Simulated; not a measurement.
## Run report: Fe₂Cu₂Ge₄O₁₃, geometry relaxation (part 1 of 5)

The run: geometry relaxation of Fe₂Cu₂Ge₄O₁₃ (P2₁/m, 42 atoms in the cell). Method and program: DFT, PBE, plane-wave PAW, default files, scalar-relativistic, spin-polarised.

The structure derives from a Materials Project entry. It belongs to a series of runs on one base structure; here: ions relaxed at fixed cell.

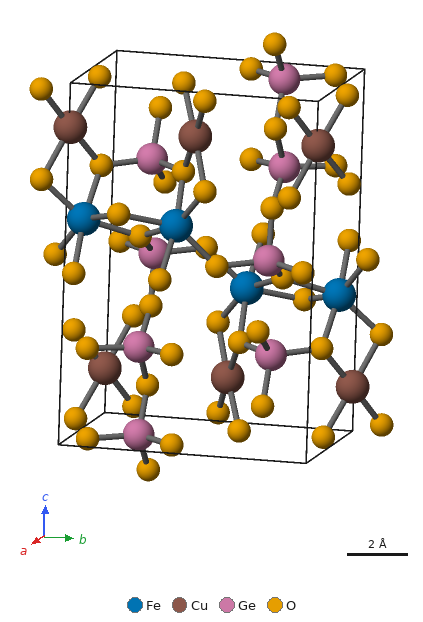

Figure 1. The structure as given in the input (ball-and-stick view of the cell of the calculation, seen slightly off an axis; bonded neighbours outside the cell are drawn too).

**Input**
```yaml
crystal:
  lattice:
    - [4.967541, 0.0, 0.0]
    - [0.0, 8.709462, 0.0]
    - [-1.300641, 0.0, 12.128895]
  atoms:
    - { symbol: Fe, position: [0.954938, 0.063673, 0.62329], spin: 5.0 }
    - { symbol: Fe, position: [0.045062, 0.563673, 0.37671], spin: 5.0 }
    - { symbol: Fe, position: [0.045062, 0.936327, 0.37671], spin: 5.0 }
    - { symbol: Fe, position: [0.954938, 0.436327, 0.62329], spin: 5.0 }
    - { symbol: Cu, position: [0.957842, 0.997889, 0.873732], spin: 1.0 }
    - { symbol: Cu, position: [0.042158, 0.497889, 0.126268], spin: 1.0 }
    - { symbol: Cu, position: [0.042158, 0.002111, 0.126268], spin: 1.0 }
    - { symbol: Cu, position: [0.957842, 0.502111, 0.873732], spin: 1.0 }
    - { symbol: Ge, position: [0.607369, 0.75, 0.512166] }
    - { symbol: Ge, position: [0.392631, 0.25, 0.487834] }
    - { symbol: Ge, position: [0.393004, 0.75, 0.994371] }
    - { symbol: Ge, position: [0.606996, 0.25, 0.005629] }
    - { symbol: Ge, position: [0.328134, 0.75, 0.745813] }
    - { symbol: Ge, position: [0.671866, 0.25, 0.254187] }
    - { symbol: Ge, position: [0.485802, 0.75, 0.240465] }
    - { symbol: Ge, position: [0.514198, 0.25, 0.759535] }
    - { symbol: O, position: [0.799382, 0.419948, 0.003129] }
    - { symbol: O, position: [0.200618, 0.919948, 0.996871] }
    - { symbol: O, position: [0.200618, 0.580052, 0.996871] }
    - { symbol: O, position: [0.799382, 0.080052, 0.003129] }
    - { symbol: O, position: [0.281437, 0.75, 0.436007] }
    - { symbol: O, position: [0.718563, 0.25, 0.563993] }
    - { symbol: O, position: [0.869647, 0.42022, 0.259269] }
    - { symbol: O, position: [0.130353, 0.92022, 0.740731] }
    - { symbol: O, position: [0.130353, 0.57978, 0.740731] }
    - { symbol: O, position: [0.869647, 0.07978, 0.259269] }
    - { symbol: O, position: [0.206641, 0.423721, 0.495877] }
    - { symbol: O, position: [0.793359, 0.923721, 0.504123] }
    - { symbol: O, position: [0.793359, 0.576279, 0.504123] }
    - { symbol: O, position: [0.206641, 0.076279, 0.495877] }
    - { symbol: O, position: [0.552382, 0.75, 0.871682] }
    - { symbol: O, position: [0.447618, 0.25, 0.128318] }
    - { symbol: O, position: [0.211243, 0.25, 0.668429] }
    - { symbol: O, position: [0.788757, 0.75, 0.331571] }
    - { symbol: O, position: [0.431543, 0.25, 0.346141] }
    - { symbol: O, position: [0.568457, 0.75, 0.653859] }
    - { symbol: O, position: [0.367005, 0.25, 0.887715] }
    - { symbol: O, position: [0.632995, 0.75, 0.112285] }
    - { symbol: O, position: [0.720164, 0.084312, 0.751217] }
    - { symbol: O, position: [0.279836, 0.584312, 0.248783] }
    - { symbol: O, position: [0.279836, 0.915688, 0.248783] }
    - { symbol: O, position: [0.720164, 0.415688, 0.751217] }
magnetization:
  spin_polarized: true
kpoints:
  mp_grid: { grid: [7, 4, 3] }
scf:
  occupations: { method: fermi_dirac, width: 0.05 }
hamiltonian:
  xc: pbe
  pseudopotentials: { kind: paw }
output:
  forces: true
  stress: true
  populations: true
  efg:
    quadrupole_moments_barn: { Fe: 0.16, Cu: -0.22, Ge: -0.196, O: -0.02558 }
    contact_densities: true
relax:
  f_tol: 0.02
  max_steps: 60
```

Run as:
```bash
dft run input.yaml --threads 4 --pin off --max-ram 10240MiB --backend cpu --events-out ev --progress --plain --runs-dir out
```

**Log**
```
Warning: where an SCF of this run starts from atoms to list the orders of its open shells, Fe (sites 0, 1, 2, 3, from 0) starts with 4.00 μB on its 3d shell, in the place of the 5.00 μB that the deck gives it: its open shells can hold no more by Hund's first rule. To start from spheres of the given moment, type scf.initial_density.shell_occupations: []
Warning: output.stress: scf.convergence.dr2_threshold = 1e-7 eV (the SCF's general default) is looser than the 4.2e-9 eV advised for a printed stress (1e-10 eV for each atom of the cell: 42). What an SCF threshold leaves in a stress goes as its square root, and in the free energy as the threshold itself, and one threshold admits the most on a small cell: of the crystals measured, under no hybrid functional and no lock of the moments, on runs that ended without the residual-converged pass, on stresses that held no estimate of that error, the worst erred by over 100 MPa in a component at 1e-7 eV an atom and by under 5 at 1e-10. Every solve of this run answers to scf.convergence.dr2_threshold, and the tensor of one is reported: a single SCF on the reported geometry and on this run's grids (its basis.xc_grid and basis.ecutrho_ratio typed), with scf.convergence.dr2_threshold at 4.2e-9 eV or tighter, prints it and tightens no other solve. Else set scf.convergence.dr2_threshold to 4.2e-9 eV or tighter. The threshold is an SCF's pass mark: one that does not reach it within its budget of iterations ends unconverged, or closes short of it on a stop that the run arms, and scf.convergence.dr2_threshold's page says what that costs each kind of run
Engine: dft, x86_64-unknown-linux-gnu
Pseudopotentials: kind: paw
Pseudopotential: Fe, paw, valence charge 16, recommended cutoff 420 eV (normal), Fe.paw
Pseudopotential: Cu, paw, valence charge 19, recommended cutoff 420 eV (normal), Cu.paw
Pseudopotential: Ge, paw, valence charge 14, recommended cutoff 420 eV (normal), Ge.paw
Pseudopotential: O, paw, valence charge 6, recommended cutoff 420 eV (normal), O.paw
Functional definition: PBE
  parameter kappa = 0.804
  parameter beta = 0.06672455060314922
  exchange = pbe_x(kappa = kappa, mu = beta*pi^2/3)
  correlation = pbe_c(beta = beta)
Crystal: 42 atoms, lattice volume = 524.752 Å³
Basis set: ecut = 420 eV, 10249 PW (Γ), exchange–correlation on 72×120×180 points (8 copies of the dense FFT grid, shifted against one another)
Bands: 260, of which v1, the nominal top of the filled ones, is band 204 counted from 1 (203 counted from 0)
Symmetry: 4 space group operations
Space group: P21/m (ITA 11), of the structure as read, at distance tolerance 8.1e-5 Å
Magnetic group: BNS 11.50 (UNI 57), of the structure as read, at distance tolerance 8.1e-5 Å
k-points: 33 of 84
Non-local potential: Fe, projectors of the file, l = 0: 3, l = 1: 2, l = 2: 3, l = 3: 1
Non-local potential: Cu, projectors of the file, l = 0: 3, l = 1: 2, l = 2: 3, l = 3: 1
Non-local potential: Ge, projectors of the file, l = 0: 2, l = 1: 2, l = 2: 3, l = 3: 1
Non-local potential: O, projectors of the file, l = 0: 2, l = 1: 2, l = 2: 1
PAW form: soft (Blöchl's): semilocal exchange-correlation on the pseudo side does not see the compensation charge
PAW one-centre angular grid: Fe, 590 points (default); XC on 64 Gauss nodes
PAW one-centre angular grid: Cu, 590 points (default); XC on 64 Gauss nodes
PAW one-centre angular grid: Ge, 590 points (default); XC on 64 Gauss nodes
PAW one-centre angular grid: O, 110 points (default); XC on 64 Gauss nodes
Initial density: superposition of atomic densities (chi_scale 0.1, normalization cell, long waves kept (reshape's long-wave potential 0.41 eV rms))
Starting moments: Σ|m| = 24 μB on 8 of 42 sites
Initial wavefunctions: pseudopotential atomic-orbital guess
Functional: x = pbe(κ = 0.804, μ = 0.2195149727645171), c = pbe(β = 0.06672455060314922)
SCF iter   1: F=—  HF=-93530.200907 eV  |F-HF|=—  |Δ(HF+E_count)|=         —  Δρ=5.60e-2 (↑5.60e-2 ↓4.47e-2)  dr2=4.06e1  dr2_m=1.77e0  M=18.222 μB ∫|m|=18.754 μB  β_m=0.30  ethr=3.10e-3  ⟨swp⟩=6.1  Hψ=60833  notcnv=0  defer=130
Mixer restart at iter 1: flushing history
preconditioner: auto → Kerker (q_TF=auto, 2.616 Å⁻¹)  [metal: Δε(μ)=0.009 eV  Ē_g=17.292 eV  σ=0.050 eV  W_gap=0.05  n_scr=150 (ndim 8)  ℏωp=30.1 eV  f_vac=0.059  D(μ)=16.05/eV (n_scr^D=110)]
spin=Collinear: Kerker preconditioning applied to the charge; magnetization (m = ρ↑ − ρ↓) channel mixes plain (no charge-response kernel on spin).
SCF iter   2: F=—  HF=-93526.019698 eV  |F-HF|=—  |Δ(HF+E_count)|=    4.18e0  Δρ=4.00e-2 (↑4.00e-2 ↓2.78e-2)  dr2=1.54e1  dr2_m=1.22e0  M=18.741 μB ∫|m|=19.195 μB  β_m=0.41  ethr=3.10e-3  ⟨swp⟩=2.3  Hψ=29979  notcnv=0  defer=2723
SCF iter   3: F=—  HF=-93525.328362 eV  |F-HF|=—  |Δ(HF+E_count)|=   6.91e-1  Δρ=2.46e-2 (↑2.08e-2 ↓2.46e-2)  dr2=1.10e1  dr2_m=4.23e-1  M=18.536 μB ∫|m|=19.175 μB  β_m=0.47  ethr=3.10e-3  ⟨swp⟩=2.0  Hψ=22715  notcnv=0  defer=2712
SCF iter   4: F=—  HF=-93524.516171 eV  |F-HF|=—  |Δ(HF+E_count)|=   8.12e-1  Δρ=1.21e-2 (↑1.21e-2 ↓1.07e-2)  dr2=1.91e0  dr2_m=1.82e-1  M=19.090 μB ∫|m|=19.726 μB  β_m=0.56  ethr=2.69e-3  ⟨swp⟩=2.0  Hψ=20081  notcnv=0  defer=2711
SCF iter   5: F=—  HF=-93524.534279 eV  |F-HF|=—  |Δ(HF+E_count)|=   1.81e-2  Δρ=6.24e-3 (↑3.69e-3 ↓6.24e-3)  dr2=7.24e-1  dr2_m=3.53e-2  M=19.085 μB ∫|m|=20.038 μB  β_m=0.68  ethr=4.69e-4  ⟨swp⟩=2.1  Hψ=22535  notcnv=0  defer=2695
SCF iter   6: F=—  HF=-93524.636365 eV  |F-HF|=—  |Δ(HF+E_count)|=   1.02e-1  Δρ=4.44e-3 (↑2.74e-3 ↓4.44e-3)  dr2=4.69e-1  dr2_m=2.69e-2  M=18.840 μB ∫|m|=20.249 μB  β_m=0.77  ethr=1.78e-4  ⟨swp⟩=2.4  Hψ=24117  notcnv=0  defer=2695
SCF iter   7: F=—  HF=-93524.711624 eV  |F-HF|=—  |Δ(HF+E_count)|=         —  Δρ=7.34e-3 (↑2.72e-3 ↓7.34e-3)  dr2=6.46e-1  dr2_m=4.18e-2  M=18.426 μB ∫|m|=20.438 μB  β_m=0.77  ethr=1.15e-4  ⟨swp⟩=2.0  Hψ=20359  notcnv=0  defer=2688
SCF iter   8: F=—  HF=-93524.702601 eV  |F-HF|=—  |Δ(HF+E_count)|=   9.02e-3  Δρ=7.21e-3 (↑3.43e-3 ↓7.21e-3)  dr2=2.84e-1  dr2_m=1.26e-1  M=17.908 μB ∫|m|=20.823 μB  β_m=0.89  ethr=1.15e-4  ⟨swp⟩=1.8  Hψ=19131  notcnv=0  defer=2687
SCF iter   9: F=—  HF=-93524.739900 eV  |F-HF|=—  |Δ(HF+E_count)|=         —  Δρ=9.20e-3 (↑4.93e-3 ↓9.20e-3)  dr2=2.20e-1  dr2_m=2.32e-1  M=17.357 μB ∫|m|=21.232 μB  β_m=0.89  ethr=6.96e-5  ⟨swp⟩=1.0  Hψ=17708  notcnv=0  defer=2686
SCF iter  10: F=—  HF=-93524.836928 eV  |F-HF|=—  |Δ(HF+E_count)|=   9.70e-2  Δρ=1.02e-2 (↑8.33e-3 ↓1.02e-2)  dr2=1.01e-1  dr2_m=4.03e-1  M=16.435 μB ∫|m|=22.021 μB  β_m=0.48  ethr=5.40e-5  ⟨swp⟩=1.5  Hψ=17282  notcnv=0  defer=2689
SCF iter  11: F=—  HF=-93524.712602 eV  |F-HF|=—  |Δ(HF+E_count)|=   1.24e-1  Δρ=8.32e-3 (↑5.77e-3 ↓8.32e-3)  dr2=1.98e-1  dr2_m=2.30e-1  M=17.465 μB ∫|m|=21.174 μB  β_m=0.97  ethr=2.48e-5  ⟨swp⟩=2.0  Hψ=21373  notcnv=0  defer=2686
SCF iter  12: F=—  HF=-93524.636396 eV  |F-HF|=—  |Δ(HF+E_count)|=   7.62e-2  Δρ=3.03e-3 (↑3.03e-3 ↓2.43e-3)  dr2=2.02e-1  dr2_m=1.33e-2  M=19.187 μB ∫|m|=20.053 μB  β_m=0.19  ethr=2.48e-5  ⟨swp⟩=2.0  Hψ=32610  notcnv=0  defer=2688
SCF iter  13: F=—  HF=-93524.642342 eV  |F-HF|=—  |Δ(HF+E_count)|=   5.95e-3  Δρ=3.94e-3 (↑3.89e-3 ↓3.94e-3)  dr2=9.87e-2  dr2_m=6.49e-2  M=18.446 μB ∫|m|=20.492 μB  β_m=0.77  ethr=2.48e-5  ⟨swp⟩=2.0  Hψ=24316  notcnv=0  defer=2688
SCF iter  14: F=—  HF=-93525.053062 eV  |F-HF|=—  |Δ(HF+E_count)|=         —  Δρ=1.23e-2 (↑1.23e-2 ↓1.11e-2)  dr2=7.95e-2  dr2_m=6.45e-1  M=16.018 μB ∫|m|=22.568 μB  β_m=0.97  ethr=2.42e-5  ⟨swp⟩=2.2  Hψ=31446  notcnv=0  defer=2688
SCF iter  15: F=—  HF=-93524.999996 eV  |F-HF|=—  |Δ(HF+E_count)|=   5.31e-2  Δρ=6.16e-3 (↑5.15e-3 ↓6.16e-3)  dr2=7.27e-2  dr2_m=1.38e-1  M=16.006 μB ∫|m|=22.669 μB  β_m=0.09  ethr=1.95e-5  ⟨swp⟩=2.0  Hψ=29313  notcnv=0  defer=2693
SCF iter  16: F=—  HF=-93524.989184 eV  |F-HF|=—  |Δ(HF+E_count)|=   1.08e-2  Δρ=3.51e-3 (↑3.07e-3 ↓3.51e-3)  dr2=8.07e-2  dr2_m=3.22e-2  M=16.002 μB ∫|m|=22.726 μB  β_m=0.99  ethr=1.78e-5  ⟨swp⟩=2.3  Hψ=21331  notcnv=0  defer=2696
SCF iter  17: F=—  HF=-93525.045157 eV  |F-HF|=—  |Δ(HF+E_count)|=   5.60e-2  Δρ=1.21e-2 (↑1.21e-2 ↓9.95e-3)  dr2=7.73e-2  dr2_m=5.67e-1  M=15.997 μB ∫|m|=22.874 μB  β_m=0.81  ethr=1.78e-5  ⟨swp⟩=2.0  Hψ=31624  notcnv=0  defer=2696  recentre
SCF iter  18: F=—  HF=-93525.024120 eV  |F-HF|=—  |Δ(HF+E_count)|=   2.10e-2  Δρ=6.73e-3 (↑6.73e-3 ↓5.77e-3)  dr2=2.14e-2  dr2_m=1.85e-1  M=15.998 μB ∫|m|=22.814 μB  β_m=0.90  ethr=1.78e-5  ⟨swp⟩=2.0  Hψ=26098  notcnv=0  defer=2696
SCF iter  19: F=—  HF=-93525.018540 eV  |F-HF|=—  |Δ(HF+E_count)|=   5.58e-3  Δρ=4.55e-3 (↑4.27e-3 ↓4.55e-3)  dr2=9.83e-3  dr2_m=9.20e-2  M=15.999 μB ∫|m|=22.795 μB  β_m=0.95  ethr=5.26e-6  ⟨swp⟩=2.0  Hψ=24968  notcnv=0  defer=2691
SCF iter  20: F=—  HF=-93525.017859 eV  |F-HF|=—  |Δ(HF+E_count)|=   6.81e-4  Δρ=4.22e-3 (↑4.22e-3 ↓3.19e-3)  dr2=1.45e-2  dr2_m=6.46e-2  M=15.999 μB ∫|m|=22.774 μB  β_m=0.87  ethr=2.41e-6  ⟨swp⟩=2.0  Hψ=31154  notcnv=0  defer=2690
SCF iter  21: F=—  HF=-93525.012840 eV  |F-HF|=—  |Δ(HF+E_count)|=   5.02e-3  Δρ=1.81e-3 (↑1.81e-3 ↓1.53e-3)  dr2=3.71e-3  dr2_m=1.32e-2  M=16.000 μB ∫|m|=22.745 μB  β_m=0.94  ethr=2.41e-6  ⟨swp⟩=2.0  Hψ=27897  notcnv=0  defer=2690
SCF iter  22: F=—  HF=-93525.011885 eV  |F-HF|=—  |Δ(HF+E_count)|=   9.55e-4  Δρ=2.30e-4 (↑2.30e-4 ↓1.70e-4)  dr2=2.05e-3  dr2_m=5.24e-5  M=16.001 μB ∫|m|=22.723 μB  β_m=0.85  ethr=9.09e-7  ⟨swp⟩=2.0  Hψ=23490  notcnv=0  defer=2690
SCF iter  23: F=—  HF=-93525.011791 eV  |F-HF|=—  |Δ(HF+E_count)|=   9.33e-5  Δρ=8.40e-5 (↑8.04e-5 ↓8.40e-5)  dr2=5.84e-4  dr2_m=1.19e-6  M=16.001 μB ∫|m|=22.720 μB  β_m=0.89  ethr=5.02e-7  ⟨swp⟩=1.0  Hψ=17160  notcnv=0  defer=2690
SCF iter  24: F=—  HF=-93529.140535 eV  |F-HF|=—  |Δ(HF+E_count)|=         —  Δρ=6.40e-2 (↑6.32e-2 ↓6.40e-2)  dr2=1.22e-2  dr2_m=1.95e1  M=23.697 μB ∫|m|=23.771 μB  β_m=1.00  ethr=1.43e-7  ⟨swp⟩=2.0  Hψ=26311  notcnv=0  defer=2690
Mixer restart at iter 24: flushing history
SCF iter  25: F=—  HF=-93524.785000 eV  |F-HF|=—  |Δ(HF+E_count)|=    4.36e0  Δρ=4.97e-3 (↑4.97e-3 ↓3.14e-3)  dr2=1.57e-2  dr2_m=7.59e-2  M=23.884 μB ∫|m|=24.072 μB  β_m=0.89  ethr=1.23e-5  ⟨swp⟩=3.3  Hψ=36243  notcnv=0  defer=2690
SCF iter  26: F=—  HF=-93524.811774 eV  |F-HF|=—  |Δ(HF+E_count)|=   2.68e-2  Δρ=4.60e-3 (↑1.21e-3 ↓4.60e-3)  dr2=1.02e-1  dr2_m=1.74e-2  M=23.909 μB ∫|m|=24.163 μB  β_m=0.91  ethr=3.84e-6  ⟨swp⟩=2.1  Hψ=34198  notcnv=0  defer=2696
SCF iter  27: F=—  HF=-93524.845782 eV  |F-HF|=—  |Δ(HF+E_count)|=   3.40e-2  Δρ=4.40e-3 (↑3.10e-3 ↓4.40e-3)  dr2=1.54e-1  dr2_m=3.94e-3  M=23.914 μB ∫|m|=24.183 μB  β_m=0.67  ethr=3.84e-6  ⟨swp⟩=3.0  Hψ=34378  notcnv=0  defer=2695
SCF iter  28: F=—  HF=-93524.779304 eV  |F-HF|=—  |Δ(HF+E_count)|=   6.65e-2  Δρ=1.17e-4 (↑1.08e-4 ↓1.17e-4)  dr2=6.80e-4  dr2_m=3.96e-5  M=23.929 μB ∫|m|=24.215 μB  β_m=0.76  ethr=3.84e-6  ⟨swp⟩=2.0  Hψ=34186  notcnv=0  defer=2693
SCF iter  29: F=—  HF=-93524.779284 eV  |F-HF|=—  |Δ(HF+E_count)|=         —  Δρ=1.06e-4 (↑5.66e-5 ↓1.06e-4)  dr2=3.62e-4  dr2_m=1.35e-5  M=23.929 μB ∫|m|=24.218 μB  ethr=1.67e-7  ⟨swp⟩=1.6  Hψ=18978  notcnv=0  defer=2693
Mixer restart at iter 29: flushing history
SCF iter  30: F=—  HF=-93525.011723 eV  |F-HF|=—  |Δ(HF+E_count)|=         —  Δρ=5.81e-5 (↑5.81e-5 ↓5.54e-5)  dr2=1.70e-4  dr2_m=4.43e-7  M=16.001 μB ∫|m|=22.719 μB  β_m=0.76  ethr=1.43e-7  ⟨swp⟩=6.5  Hψ=71140  notcnv=0  defer=2692
SCF iter  31: F=—  HF=-93525.011744 eV  |F-HF|=—  |Δ(HF+E_count)|=   2.06e-5  Δρ=8.04e-5 (↑8.04e-5 ↓5.40e-5)  dr2=1.04e-4  dr2_m=1.68e-6  M=16.001 μB ∫|m|=22.719 μB  β_m=0.62  ethr=4.17e-8  ⟨swp⟩=2.0  Hψ=32626  notcnv=0  defer=2692
SCF iter  32: F=—  HF=-93525.011732 eV  |F-HF|=—  |Δ(HF+E_count)|=   1.19e-5  Δρ=2.94e-5 (↑2.94e-5 ↓2.87e-5)  dr2=8.57e-5  dr2_m=2.26e-7  M=16.001 μB ∫|m|=22.719 μB  β_m=0.61  ethr=2.55e-8  ⟨swp⟩=2.0  Hψ=30580  notcnv=0  defer=2692
SCF iter  33: F=—  HF=-93525.011730 eV  |F-HF|=—  |Δ(HF+E_count)|=   2.24e-6  Δρ=2.29e-5 (↑2.29e-5 ↓2.15e-5)  dr2=5.15e-5  dr2_m=9.89e-8  M=16.001 μB ∫|m|=22.719 μB  β_m=0.56  ethr=2.10e-8  ⟨swp⟩=1.6  Hψ=17450  notcnv=0  defer=2692
SCF iter  34: F=—  HF=-93525.011725 eV  |F-HF|=—  |Δ(HF+E_count)|=   4.68e-6  Δρ=1.07e-5 (↑8.68e-6 ↓1.07e-5)  dr2=2.09e-5  dr2_m=9.11e-8  M=16.001 μB ∫|m|=22.720 μB  β_m=0.78  ethr=1.26e-8  ⟨swp⟩=1.0  Hψ=17160  notcnv=0  defer=2692
SCF iter  35: F=-93525.011716 eV  HF=-93525.011723 eV  |F-HF|=7.35e-6  |Δ(HF+E_count)|=   1.75e-6  Δρ=2.00e-5 (↑1.31e-5 ↓2.00e-5)  dr2=7.85e-6  dr2_m=3.12e-7  M=16.001 μB ∫|m|=22.719 μB  ethr=2.45e-9  ⟨swp⟩=2.0  Hψ=41168  notcnv=0
SCF 1 converged in 35 iterations: F = -93525.011716 eV  dr2 = 7.85e-6
  greatest PAW one-centre occupation: 1.003 electrons in one spin orbital (limit 2), on the Fe atom at site 2 (counted from 0), in its partial waves of l = 1
relax step   1: F+E_penalty+E_count = -93525.01171574 eV  Δ(F+E_penalty+E_count) = +0.000e0 eV  max|allowed force component| = 3.248e-1 eV/Å  Δτ_max = 0.0000 Å  (35 SCF iters, dr2 threshold 1.00e-5 eV, accepted)
Initial density: handed on by an earlier stage of this run
Starting moments: Σ|m| = 24 μB on 8 of 42 sites; this step starts from the density that it was given
Initial wavefunctions: those handed on with the density
iter 1 solved again at ethr=2.02e-6 eV; its pass at ethr=3.10e-3 eV (dr2=8.24e-3 eV) is discarded
```

A run of the calculation behind this (42 atoms in its input) took 16 min of wall time on 4 threads of Intel Xeon 6975P-C (Granite Rapids), with a peak memory of 8.1 GiB. The host was shared with other jobs. The program was a development build.
